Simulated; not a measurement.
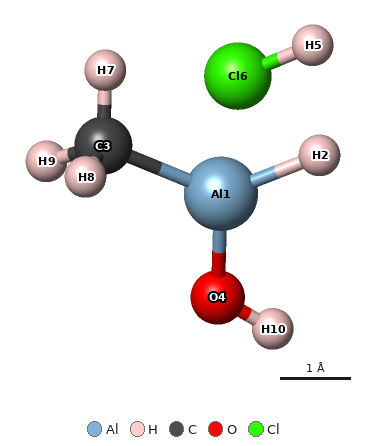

Figure 1. The structure (ball-and-stick view, seen at a tilt; atoms are numbered from 1 in the order of the input). Sticks mark near contacts. Bond lengths as drawn: Al–C 1.94 Å, Al–H 1.60 Å, Al–O 1.71 Å, Cl–H 1.28 Å, C–H 1.09 to 1.10 Å and H–O 0.96 Å.

Run report: CH6AlClO, single-point calculation

CH6AlClO, computed with RKS PBE0-D4/def2-TZVPP.

The geometry is the reactant side of a reaction. The reaction was set up to form Al1–Cl6 and H2–H5 and to break Al1–H2 and H5–Cl6 (atoms counted from 1 in the order of the input); sticks are drawn by distance alone. The geometry comes from this level: PBE0-D4/def2-TZVP.

What the program printed
```
Functional definition: PBE0
  name "PBE0"
  cite "Adamo & Barone, J. Chem. Phys. 110, 6158 (1999) doi:10.1063/1.478522"
  cite "Perdew, Burke & Ernzerhof, Phys. Rev. Lett. 77, 3865 (1996) doi:10.1103/PhysRevLett.77.3865"
  parent pbe
  parameter a = 0.25
  parameter kappa = 0.804
  parameter beta = 0.06672455060314922
  exchange = (1 - a)*pbe_x(kappa = kappa, mu = beta*pi^2/3) + a*exact_x
  correlation = pbe_c(beta = beta)
1310 factors; their error is unknown
mean field evaluation 1: about -22283.4389 eV, gradient 7.6e1 eV
mean field evaluation 2: about -22265.4736 eV, gradient 1.2e2 eV
mean field evaluation 4: about -22294.2934 eV, gradient 6.8e0 eV
mean field evaluation 8: about -22294.3947 eV, gradient 4.4e-2 eV
mean field evaluation 16: about -22294.4383 eV, gradient 2.6e-5 eV
mean field -22294.43833093 eV, -819.3054969487 hartree, gradient 2.6e-5 eV, S^2 0.000000; 0 other end points of the search recorded, 0 dependent functions left out
reference -22294.43836569 eV, -819.3054982261 hartree; 25, 25 occupied and 205, 205 virtual orbitals, 1310 factors
Total energy: -22294.58930470 eV, -819.3110451325 hartree
```

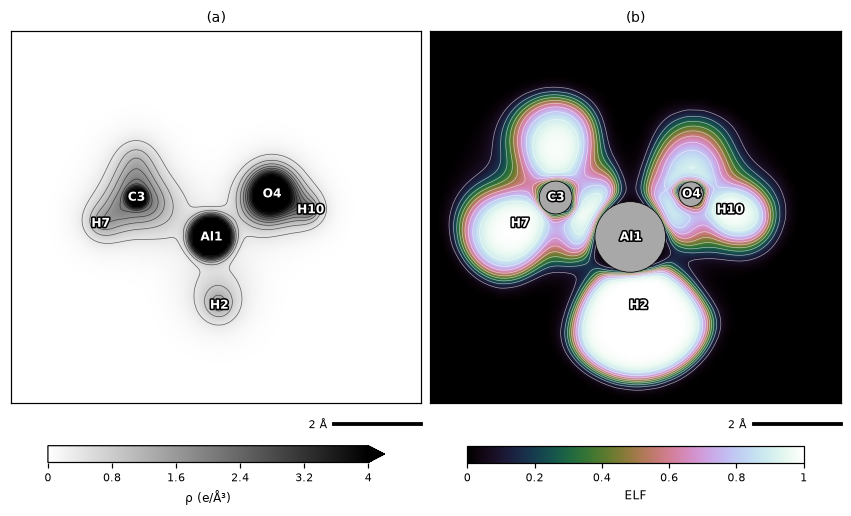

Figure 2. (a) total electron density; (b) ELF on the plane of atoms Al1, O4 and H10. Grey discs, where drawn, cover atomic cores. Al–H (1.60 Å): ρ at the midpoint is about 0.54 e/Å³; the ELF climbs to about 1 towards the hydrogen.

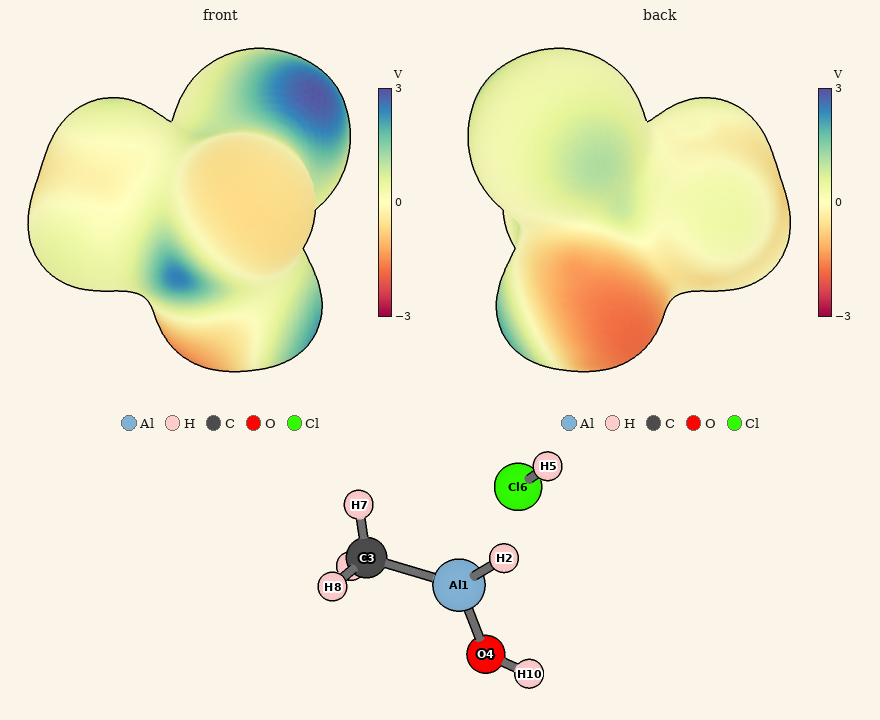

Figure 3. The electrostatic potential painted on the density surface at 0.002 e/bohr³, seen face on and from behind; red is negative and blue positive. The bare structure is drawn below in the same view. A positive charge is drawn to the negative regions and a negative charge to the positive ones.

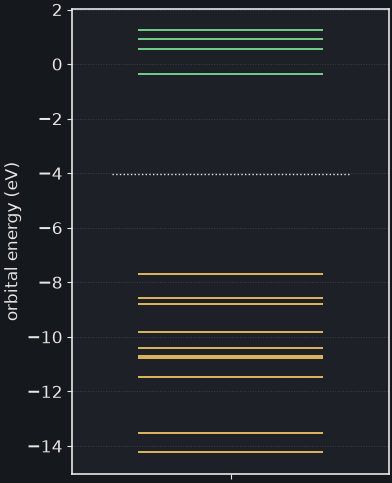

Figure 4. Orbital energies near the frontier; the dotted line parts filled from empty levels, and levels within 0.02 eV of each other stand side by side. Highest filled −7.68 eV, lowest empty −0.35 eV, 7.33 eV apart.

The run was set up as follows.

Input
```yaml
crystal:
  periodic: [false, false, false]
  atoms:
    - {symbol: Al, position_ang: [-0.268476, 0.446074, 0.344514]}
    - {symbol: H, position_ang: [0.640838, 1.210364, 1.413952]}
    - {symbol: C, position_ang: [0.200439, 0.288684, -1.536257]}
    - {symbol: O, position_ang: [-1.880267, 0.080529, 0.770489]}
    - {symbol: H, position_ang: [1.701236, -1.149494, 1.936279]}
    - {symbol: Cl, position_ang: [0.952137, -1.878954, 1.192069]}
    - {symbol: H, position_ang: [1.274754, 0.144772, -1.682107]}
    - {symbol: H, position_ang: [-0.081081, 1.194749, -2.083189]}
    - {symbol: H, position_ang: [-0.321928, -0.547160, -2.010203]}
    - {symbol: H, position_ang: [-2.217655, 0.210537, 1.654554]}
basis:
  gaussian: {orbitals: def2-TZVPP}
hamiltonian: {xc: pbe0, dispersion: d4}
output: {orbitals: {seedname: orbitals}}
```

Launch command:
```bash
dft run in.yaml --threads 4 --pin off --events-out ev --progress --plain --max-ram 9574MiB
```

Key numbers

```csv
quantity,value
outcome,converged
total energy,−22294.5893 eV
mean-field energy,−22294.4384 eV
dispersion energy,−0.1509 eV
SCF solution under orbital rotations,stable
HOMO,−7.68 eV
LUMO,−0.35 eV
hardware,"4 threads of Intel Xeon @ 2.50GHz, 180 GiB of memory available, shared host"
wall time,4.4 s (CPU time 15 s)
peak memory,0.52 GiB
```
